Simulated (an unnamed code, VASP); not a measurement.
**Cross-check of NiTe between VASP and the unnamed code**

Aim: how closely do two programs agree when they are given the same cell, functional and k mesh?

Program: the unnamed code. Level of theory: plane waves, with VASP 6.6.1 beside it; single point at PBEsol. Results are calculated unless marked as measured.

## (1) Starting point

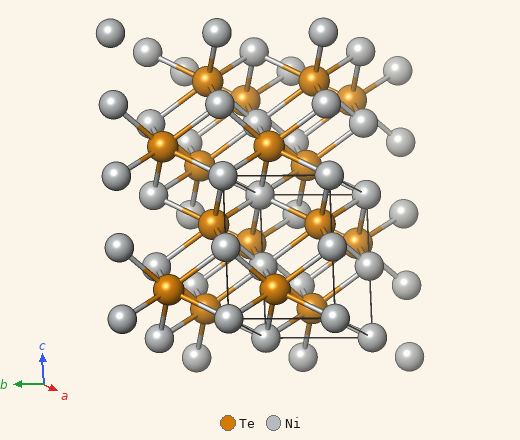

The starting structure, seen from a free direction (tellurium orange, nickel light grey). 2×2×2 cells are drawn. Bonds to atoms that aren't drawn are left out. Some periodic images of atoms are drawn too.

## (2) the unnamed code: single point, PBEsol

The unnamed code runs on its default PAW (the set named soft_2) files.

With cell and atoms fixed, the geometry can't cause a difference; cores, projectors, grids and the points listed under the comparison can.

input.yaml

```yaml
crystal:
  lattice:
    - [3.98, 0.0, 0.0]
    - [-1.99, 3.4467811071, 0.0]
    - [0.0, 0.0, 5.38]
  atoms:
    - { symbol: Te, position: [0.6666666667, 0.3333333333, 0.75] }
    - { symbol: Te, position: [0.3333333333, 0.6666666667, 0.25] }
    - { symbol: Ni, position: [0.0, 0.0, 0.5], spin: 1.0 }
    - { symbol: Ni, position: [0.0, 0.0, 0.0], spin: 1.0 }
hamiltonian:
  xc: pbesol
  pseudopotentials: { kind: paw }
magnetization:
  spin_polarized: true
kpoints:
  mp_grid: { grid: [6, 6, 4] }
scf:
  occupations: { method: gaussian, width: 0.05 }
  n_extra_bands: 8
output:
  forces: true
  stress: true
  eigenvalues: true
  write_density: true
  write_potential: true
  elf: true
  volumetric_format: npy
```

The run is started by

```sh
$ dft run input.yaml --threads 2 --pin off --max-ram 4608MiB --backend cpu --events-out ev --progress --plain --runs-dir out
```

Numbers of over 12 decimals in the logs are rounded to 6 here.

Log:

```text
scf.n_extra_bands = 8 over 34 filled bands (N_el = 68.0): the run solves 42 bands
Engine: dft, aarch64-unknown-linux-gnu
Pseudopotentials: kind: paw
Pseudopotential: Te, paw, valence charge 16, recommended cutoff 420 eV (normal), Te.paw
Pseudopotential: Ni, paw, valence charge 18, recommended cutoff 420 eV (normal), Ni.paw
Functional definition: PBEsol
  exchange = pbesol_x
  correlation = pbesol_c
Crystal: 4 atoms, lattice volume = 73.804 Å³
Basis set: ecut = 420 eV, 1445 PW (Γ), exchange–correlation on 54×54×72 points (8 copies of the dense FFT grid, shifted against one another)
Bands: 42, of which v1, the nominal top of the filled ones, is band 34 counted from 1 (33 counted from 0)
Symmetry: 24 space group operations
Space group: P63/mmc (ITA 194), of the structure as read, at distance tolerance 4.2e-5 Å
Magnetic group: BNS 194.263 (UNI 1493), of the structure as read, at distance tolerance 4.2e-5 Å
k-points: 21 of 144
Non-local potential: Te, projectors of the file, l = 0: 2, l = 1: 2, l = 2: 2, l = 3: 2
Non-local potential: Ni, projectors of the file, l = 0: 3, l = 1: 2, l = 2: 3, l = 3: 1
PAW form: soft (Blöchl's): semilocal exchange-correlation on the pseudo side does not see the compensation charge
PAW frozen core: Te, regenerated for the run's functional, and the local potential with it (the file was generated under x = pbe(κ = 0.804, μ = 0.219515), c = pbe(β = 0.066725))
PAW frozen core: Ni, regenerated for the run's functional, and the local potential with it (the file was generated under x = pbe(κ = 0.804, μ = 0.219515), c = pbe(β = 0.066725))
PAW one-centre angular grid: Te, 590 points (default); XC on 64 Gauss nodes
PAW one-centre angular grid: Ni, 590 points (default); XC on 64 Gauss nodes
Initial density: superposition of atomic densities (chi_scale 0.1, normalization cell)
Starting moments: Σ|m| = 2 μB on 2 of 4 sites
Initial wavefunctions: pseudopotential atomic-orbital guess
Functional: x = pbesol(κ = 0.804, μ = 0.123457), c = pbesol(β = 0.046)
SCF iter   1: F=—  HF=-25409.722344 eV  |F-HF|=—  |Δ(HF+E_count)|=         —  Δρ=8.14e-2 (↑4.03e-2 ↓8.14e-2)  dr2=2.39e0  dr2_m=2.34e0  M=0.433 μB ∫|m|=0.466 μB  β_m=0.30  ethr=3.10e-3  ⟨swp⟩=6.5  Hψ=6543  notcnv=0  defer=9
Mixer restart at iter 1: flushing history
preconditioner: auto → Kerker (q_TF=auto, 2.691 Å⁻¹)  [metal: Δε(μ)=0.003 eV  Ē_g=8.094 eV  σ=0.050 eV  W_gap=0.04  n_scr=22 (ndim 8)  ℏωp=24.5 eV  f_vac=0.000  D(μ)=5.27/eV (n_scr^D=54)]
spin=Collinear: Kerker preconditioning applied to the charge; magnetization (m = ρ↑ − ρ↓) channel mixes plain (no charge-response kernel on spin).
SCF iter   2: F=—  HF=-25411.653991 eV  |F-HF|=—  |Δ(HF+E_count)|=    1.93e0  Δρ=6.21e-2 (↑3.46e-2 ↓6.21e-2)  dr2=1.64e0  dr2_m=1.47e0  M=0.314 μB ∫|m|=0.340 μB  β_m=0.61  ethr=3.10e-3  ⟨swp⟩=2.0  Hψ=2328  notcnv=0  defer=126
SCF iter   3: F=—  HF=-25414.004405 eV  |F-HF|=—  |Δ(HF+E_count)|=    2.35e0  Δρ=2.07e-2 (↑2.07e-2 ↓2.05e-2)  dr2=1.35e0  dr2_m=3.20e-4  M=0.075 μB ∫|m|=0.075 μB  β_m=0.57  ethr=2.42e-3  ⟨swp⟩=2.9  Hψ=2735  notcnv=0  defer=126
SCF iter   4: F=—  HF=-25413.612286 eV  |F-HF|=—  |Δ(HF+E_count)|=   3.92e-1  Δρ=1.40e-2 (↑7.54e-3 ↓1.40e-2)  dr2=1.27e-1  dr2_m=1.44e-2  M=-0.027 μB ∫|m|=0.029 μB  β_m=0.65  ethr=1.98e-3  ⟨swp⟩=2.4  Hψ=2739  notcnv=0  defer=120
SCF iter   5: F=—  HF=-25413.755106 eV  |F-HF|=—  |Δ(HF+E_count)|=   1.43e-1  Δρ=5.74e-3 (↑5.74e-3 ↓5.54e-3)  dr2=4.64e-2  dr2_m=4.11e-5  M=0.017 μB ∫|m|=0.018 μB  β_m=0.83  ethr=1.87e-4  ⟨swp⟩=2.2  Hψ=3549  notcnv=0  defer=120
SCF iter   6: F=—  HF=-25413.781207 eV  |F-HF|=—  |Δ(HF+E_count)|=   2.61e-2  Δρ=3.82e-3 (↑3.45e-3 ↓3.82e-3)  dr2=2.53e-2  dr2_m=4.18e-5  M=0.013 μB ∫|m|=0.013 μB  β_m=0.90  ethr=6.82e-5  ⟨swp⟩=2.0  Hψ=2354  notcnv=0  defer=120
SCF iter   7: F=—  HF=-25413.781916 eV  |F-HF|=—  |Δ(HF+E_count)|=   7.09e-4  Δρ=3.25e-4 (↑2.71e-4 ↓3.25e-4)  dr2=3.63e-4  dr2_m=6.15e-6  M=0.012 μB ∫|m|=0.012 μB  β_m=0.95  ethr=3.72e-5  ⟨swp⟩=2.0  Hψ=2410  notcnv=0  defer=120
SCF iter   8: F=—  HF=-25413.781960 eV  |F-HF|=—  |Δ(HF+E_count)|=   4.34e-5  Δρ=3.35e-4 (↑1.55e-4 ↓3.35e-4)  dr2=1.52e-4  dr2_m=7.46e-6  M=0.007 μB ∫|m|=0.007 μB  β_m=0.97  ethr=5.34e-7  ⟨swp⟩=2.4  Hψ=2760  notcnv=0  defer=120
SCF iter   9: F=—  HF=-25413.781957 eV  |F-HF|=—  |Δ(HF+E_count)|=   2.34e-6  Δρ=1.66e-4 (↑1.66e-4 ↓1.01e-4)  dr2=4.11e-5  dr2_m=8.59e-7  M=0.002 μB ∫|m|=0.002 μB  β_m=0.99  ethr=2.24e-7  ⟨swp⟩=2.0  Hψ=2338  notcnv=0  defer=120
SCF iter  10: F=—  HF=-25413.781956 eV  |F-HF|=—  |Δ(HF+E_count)|=   1.75e-6  Δρ=5.27e-5 (↑5.27e-5 ↓1.39e-5)  dr2=2.23e-6  dr2_m=3.29e-7  M=0.001 μB ∫|m|=0.001 μB  β_m=0.99  ethr=6.05e-8  ⟨swp⟩=1.8  Hψ=1943  notcnv=0  defer=120
SCF iter  11: F=—  HF=-25413.781955 eV  |F-HF|=—  |Δ(HF+E_count)|=   1.88e-7  Δρ=8.73e-6 (↑8.19e-6 ↓8.73e-6)  dr2=1.19e-8  dr2_m=4.53e-8  M=0.000 μB ∫|m|=0.000 μB  β_m=1.00  ethr=3.27e-9  ⟨swp⟩=2.0  Hψ=2238  notcnv=0  defer=120
SCF iter  12: F=—  HF=-25413.781955 eV  |F-HF|=—  |Δ(HF+E_count)|=  6.66e-10  Δρ=4.74e-6 (↑4.74e-6 ↓1.06e-6)  dr2=1.60e-8  dr2_m=3.84e-9  M=0.000 μB ∫|m|=0.000 μB  β_m=1.00  ethr=1.76e-11  ⟨swp⟩=2.4  Hψ=3186  notcnv=0  defer=120
SCF iter  13: F=—  HF=-25413.781955 eV  |F-HF|=—  |Δ(HF+E_count)|=   1.79e-9  Δρ=1.60e-6 (↑1.60e-6 ↓3.81e-7)  dr2=2.05e-9  dr2_m=3.26e-10  M=0.000 μB ∫|m|=0.000 μB  β_m=1.00  ethr=1.76e-11  ⟨swp⟩=2.0  Hψ=2098  notcnv=0  defer=120
SCF iter  14: F=-25413.781955 eV  HF=-25413.781955 eV  |F-HF|=2.49e-9  |Δ(HF+E_count)|=  9.46e-11  Δρ=1.10e-6 (↑1.07e-6 ↓1.10e-6)  dr2=2.66e-9  dr2_m=5.48e-13  M=-0.000 μB ∫|m|=0.000 μB  ethr=3.02e-12  ⟨swp⟩=11.6  Hψ=12001  notcnv=0
SCF 1 converged in 14 iterations: F = -25413.781955 eV  dr2 = 2.66e-9
  greatest PAW one-centre occupation: 1.001 electrons in one spin orbital (limit 2), on the Ni atom at site 3 (counted from 0), in its partial waves of l = 1
WARN: the starting moments were not kept: the SCF closed with an absolute magnetisation of 2.2e-6 μB, where they sum to 2 μB in size (2 sites). That is at most 0.1 of that sum. Measured as dr2_m measures the in/out step, that magnetisation stands 1.8e-12 eV from none, at or under the dr2_threshold of 1.0e-7 eV: it is no larger than a step whose dr2_m would equal this threshold. The system may hold no moment; this SCF [...]
SCF converged after 14 iterations
Magnetization: -0.0000 μB (34.0000 up, 34.0000 down)
Absolute magnetization: 0.0000 μB (∫|ρ↑−ρ↓|, with the PAW one-centre terms)
Spin contamination: 0.0000 ħ² per cell (⟨S²⟩ above its minimum at these occupations)
Per-site moments (μB) at R_I (Å): [(-3.074227078677678e-7, 1.098301), (-3.0742270786529313e-7, 1.098301), (-5.9267953587347e-7, 1.098301), (-5.926795362107579e-7, 1.098301)]
Free energy (F): -25413.781955 eV
Harris-Foulkes:  -25413.781955 eV  (|F-HF|=2.49e-9)
Internal energy: -25413.775619 eV  (E = F + TS)
E sigma→0 (E₀):  -25413.778787 eV
Entropy (-TS):   -0.006336 eV (-1.584 meV/atom)
Fermi energy:    14.449358 eV
--- Per-component energies (eV) ---
  E_band       = -1060.319062
  E_kinetic    = 933.645945
  E_local      = -10368.830510  (includes V_loc(G=0)·N_el)
  E_nonlocal   = 671.880387
  E_hartree    = 4981.364980
  E_xc         = -415.908324
  E_vxc        = -427.397265  (∫ρ·V_xc dr)
  E_paw        = -12373.059140  (= ΣΔE_a)
  E_vpaw       = -1832.342420  (= ΣTr[D̂ρ^β])
  E_aug_tail   = 0.000724  (compensation charges beyond the density's cutoff)
  E_ewald      = -8844.013889
  E_core_change = 1.144208  (= ΣΔE_core)
  E_smearing   = -0.006336  (= −TS)
  E_closure    = -0.000000  (closes the sum)
  Σ components = -25413.781955   (vs F -25413.781955, Δ=0.00e0)
--- Forces (eV/Å), atoms counted from 1 ---
  atom   1  Te    -0.00000000    -0.00000000     0.00000000
  atom   2  Te     0.00000000     0.00000000     0.00000000
  atom   3  Ni    -0.00000000     0.00000000     0.00000000
  atom   4  Ni     0.00000000     0.00000000    -0.00000000
  max |Σ_I F_I| component: 5.78e-19 eV/Å
--- Stress (GPa, compression-positive) ---
       -3.326704       0.000000       0.000000
        0.000000      -3.326704       0.000000
        0.000000       0.000000      -6.541478
  P = ⅓ Tr σ = -4.3983 GPa (-43.983 kbar)
--- Band table (eV; the first three rows and the last of 42) ---
  k-point 0 ↑: bands = [... 30 lower, 13.5325, 13.5325, 14.2356, 15.7644, 15.8544, 15.8544, 16.6839, 17.9508, ... 4 higher]
  k-point 1 ↑: bands = [... 30 lower, 13.8037, 14.3136, 14.3616, 14.3616, 15.7366, 15.7366, 17.2992, 18.6455, ... 4 higher]
  k-point 2 ↑: bands = [... 30 lower, 13.2073, 13.2073, 15.2627, 15.2627, 15.2627, 15.2627, 18.5302, 18.5302, ... 4 higher]
  k-point 20 ↓: bands = [... 30 lower, 13.0567, 13.0567, 13.2077, 13.2077, 16.5423, 16.5423, 19.9246, 19.9246, ... 4 higher]
```

The job ended after 7.2 s (2 threads of Arm Neoverse V1, shared host; peak memory 0.44 GiB).

Reading the cycles: dr2 is the Hartree energy of the density residual (eV), the measure of convergence; HF is the Harris–Foulkes estimate of the energy, which meets the free energy F at convergence.

The run ends at a pressure of -4.40 GPa.

## (3) VASP: single point, PBEsol

The same cell, functional, mesh and smearing now go to VASP, with its own data sets and cutoff.

Lines of VASP's logs that name or quote its potential files are left out.

INCAR

```
SYSTEM = NiTe
PREC = Accurate
ENCUT = 400
EDIFF = 1E-05
NELM = 100
ISMEAR = 0
SIGMA = 0.05
LREAL = .FALSE.
ALGO = Normal
GGA = PS
NBANDS = 26
ISPIN = 2
MAGMOM = 0 0 1 1
LASPH = .TRUE.
LMAXMIX = 4
LORBIT = 11
LWAVE = .FALSE.
LCHARG = .FALSE.
KPAR = 4
```

POSCAR

```
NiTe
1.0
    3.9800000000      0.0000000000      0.0000000000
   -1.9900000000      3.4467811071      0.0000000000
    0.0000000000      0.0000000000      5.3800000000
Te Ni
2 2
Direct
    0.6666666667      0.3333333333      0.7500000000
    0.3333333333      0.6666666667      0.2500000000
    0.0000000000      0.0000000000      0.5000000000
    0.0000000000      0.0000000000      0.0000000000
```

KPOINTS

```
Automatic mesh
0
Gamma
6 6 4
0 0 0
```

PAW data sets: Te and Ni (PBE family, release 64).

The run is started by

```sh
$ mpirun -np 4 vasp_std
```

Log:

```text
[banner, memory and clock lines left out]
running    4 mpi-ranks, on    1 nodes
 distrk:  each k-point on    1 cores,    4 groups
 distr:  one band on    1 cores,    1 groups

 POSCAR found type information on POSCAR TeNi
 POSCAR found :  2 types and       4 ions
|                                                                             |
|               ----> ADVICE to this user running VASP <----                  |
|                                                                             |
|     You enforced a specific xc type in the INCAR file but a different       |
|     [... a line on the potential file left out ...]
|     I HOPE YOU KNOW WHAT YOU ARE DOING!                                     |
|                                                                             |

 LDA part: xc-table for (Slater+PW92), standard interpolation
 POSCAR, INCAR and KPOINTS ok, starting setup
 FFT: planning ... GRIDC
 FFT: planning ... GRID_SOFT
 FFT: planning ... GRID
 WAVECAR not read
 entering main loop
       N       E                     dE             d eps       ncg     rms          rms(c)
DAV:   1     0.168957110374E+03    0.16896E+03   -0.11099E+04  2184   0.104E+03
DAV:   2    -0.100231031099E+02   -0.17898E+03   -0.16672E+03  2238   0.245E+02
DAV:   3    -0.209978909506E+02   -0.10975E+02   -0.10581E+02  2742   0.723E+01
DAV:   4    -0.212817023760E+02   -0.28381E+00   -0.28333E+00  2716   0.109E+01
DAV:   5    -0.212890183521E+02   -0.73160E-02   -0.73153E-02  2712   0.176E+00    0.178E+01
DAV:   6    -0.237547839503E+02   -0.24658E+01   -0.18647E+01  2362   0.742E+01    0.188E+01
DAV:   7    -0.201964721740E+02    0.35583E+01   -0.83523E+00  2602   0.589E+01    0.528E+00
DAV:   8    -0.202268425231E+02   -0.30370E-01   -0.66591E-01  2420   0.465E+00    0.272E+00
DAV:   9    -0.201961739560E+02    0.30669E-01   -0.71203E-02  2696   0.426E+00    0.140E+00
DAV:  10    -0.201957977125E+02    0.37624E-03   -0.38392E-03  2438   0.385E-01    0.912E-01
DAV:  11    -0.201952114086E+02    0.58630E-03   -0.11988E-03  2300   0.242E-01    0.222E-01
DAV:  12    -0.201948905712E+02    0.32084E-03   -0.80611E-04  3040   0.482E-01    0.897E-02
DAV:  13    -0.201948999678E+02   -0.93965E-05   -0.13306E-04  2286   0.671E-02    0.874E-02
DAV:  14    -0.201948977880E+02    0.21798E-05   -0.19635E-06  1162   0.134E-02
   1 F= -.20194898E+02 E0= -.20191578E+02  d E =-.663903E-02  mag=    -0.0110
```

[end of part 1 of 2]

[Lines on the potential files, build, host, timing and source positions are cut from VASP's logs without a mark.]

[Logs are printed without paths, hosts, clocks, repeated set-up lines and the standing remarks that a program may print on its own settings, such as how far it seeks lower states.]

[Hosts, paths, dates, database ids (printed as entryN), source tags and the programs' standing remarks are cut or masked in the printed files.]
